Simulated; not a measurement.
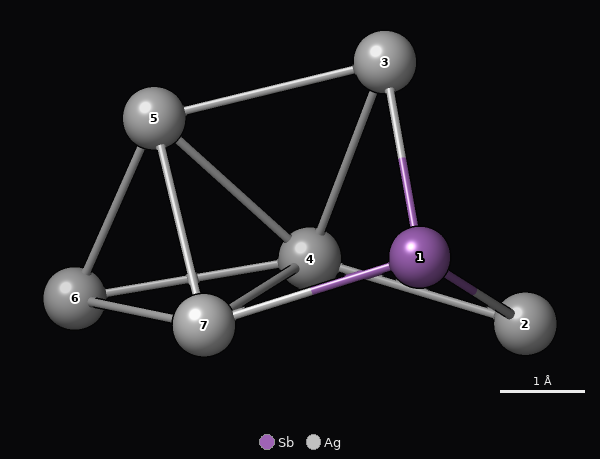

Fig. 1: The structure (ball-and-stick view, seen at a tilt; atoms are numbered from 1 in the order of the input). Sticks mark near contacts. Bond lengths as drawn: Ag–Ag 2.66 to 2.89 Å and Ag–Sb 2.66 to 2.74 Å.

Single-point calculation, with input and output: Ag$_{6}$Sb (charge +1)

The run: single-point calculation of Ag$_{6}$Sb, charge +1. Method and program: RKS PBE-D4/def2-SVP.

The geometry comes from this level: r2SCAN-D4/def2-SVP.

Input
```yaml
crystal:
  periodic: [false, false, false]
  atoms:
    - {symbol: Sb, position_ang: [-0.340184, 0.880915, 1.934041]}
    - {symbol: Ag, position_ang: [-2.740817, 1.017003, 0.785242]}
    - {symbol: Ag, position_ang: [-0.408131, -1.759710, 1.507480]}
    - {symbol: Ag, position_ang: [-0.803616, -0.075741, -0.808537]}
    - {symbol: Ag, position_ang: [1.545296, -1.463893, -0.574109]}
    - {symbol: Ag, position_ang: [1.332184, 0.095452, -2.712967]}
    - {symbol: Ag, position_ang: [1.415269, 1.305973, -0.131159]}
basis:
  gaussian: {orbitals: def2-SVP, initial_orbitals: start.molden}
total_charge: 1
hamiltonian: {xc: pbe, dispersion: d4}
output: {orbitals: {seedname: orbitals}}
```

Launched with:
```bash
dft run in.yaml --threads 4 --pin off --events-out ev --progress --plain --max-ram 4787MiB
```

The program's output
```
Functional definition: PBE
  name "PBE"
  cite "Perdew, Burke & Ernzerhof, Phys. Rev. Lett. 77, 3865 (1996) doi:10.1103/PhysRevLett.77.3865"
  parent pbe
  parameter kappa = 0.804
  parameter beta = 0.06672455060314922
  exchange = pbe_x(kappa = kappa, mu = beta*pi^2/3)
  correlation = pbe_c(beta = beta)
2008 factors; their error is unknown
mean field evaluation 1: about -30515.8620 eV, gradient 1.7e2 eV
mean field evaluation 2: about -30526.1095 eV, gradient 1.6e1 eV
mean field evaluation 4: about -30532.3076 eV, gradient 6.0e0 eV
mean field evaluation 8: about -30532.4137 eV, gradient 1.9e-5 eV
mean field evaluation 16: about -30530.6741 eV, gradient 2.7e1 eV
mean field evaluation 32: about -30532.4137 eV, gradient 3.4e-4 eV
mean field -30532.41373591 eV, -1122.0455091812 hartree, gradient 2.2e-5 eV, S^2 0.000000; 3 other end points of the search recorded, 0 dependent functions left out
reference -30532.41379831 eV, -1122.0455114746 hartree; 68, 68 occupied and 144, 144 virtual orbitals, 2008 factors
Total energy: -30533.12834881 eV, -1122.0717707212 hartree
```

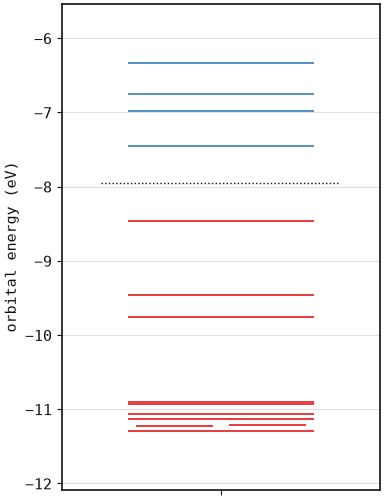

Fig. 2: Orbital energies near the frontier; the dotted line parts filled from empty levels, and levels within 0.02 eV of each other stand side by side. Highest filled −8.46 eV, lowest empty −7.45 eV, 1.01 eV apart.

Summary

- outcome: converged
- total energy: −30533.1283 eV
- mean-field energy: −30532.4138 eV
- dispersion energy: −0.7146 eV
- SCF solution under orbital rotations: stable
- HOMO: −8.46 eV
- LUMO: −7.45 eV
- hardware: 4 threads of Intel Xeon, 31 GiB of memory available, shared host
- wall time: 7.5 s (CPU time 28 s)
- peak memory: 0.44 GiB
